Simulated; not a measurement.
# Valence band of 1T-MgBr₂ monolayer compressed by 4 % at several photon energies

1T-MgBr₂ monolayer compressed by 4 %; a = 3.658 Å in the plane. Calculated with the PBEsol functional (a plane-wave cutoff of 420 eV and 12 × 12 × 1 k-points). Each shell's density of states is weighted with its atomic cross section and its angular factor (unpolarised light, analyser at 90°) and broadened (Gaussian of 0.1 eV, Lorentzian of 0.05 eV). Atoms further below the surface count less.

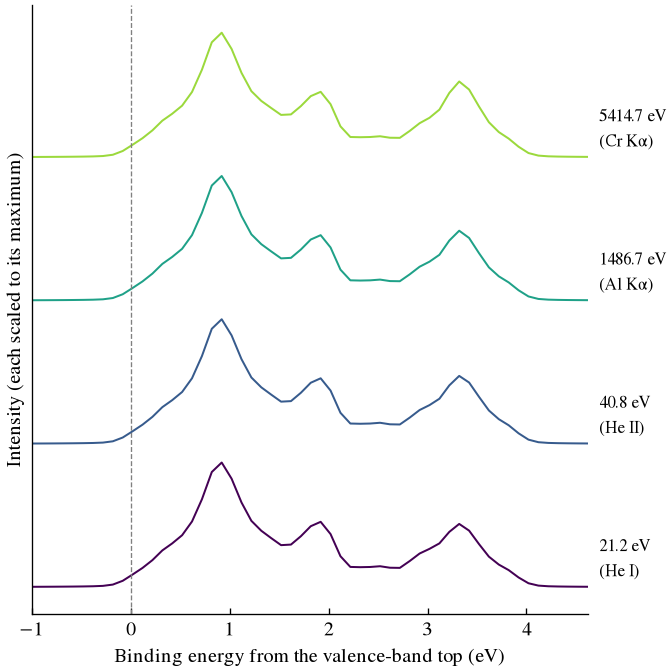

Shares of the plotted intensity:

```
    photon energy  Br 4p (%)
   21.2 eV (He I)        100
  40.8 eV (He II)         98
1486.7 eV (Al Kα)         98
5414.7 eV (Cr Kα)         96
```

The strongest peak in the plot stays near 0.9 eV at every photon energy. Another strong line lies outside the plot: Br 4s at 13.3 eV (with 1486.7 and 5414.7 eV photons).

The levels are Kohn–Sham ones, so measured peaks can lie elsewhere, and satellites and background are missing.

Run time: 2.4 s on 4 threads of Intel Xeon Platinum 8488C (Sapphire Rapids), shared host (SCF, states at listed k-points and DOS, PBEsol, MgBr2, 3 atoms, k-mesh 12×12×1, cutoff 420 eV).
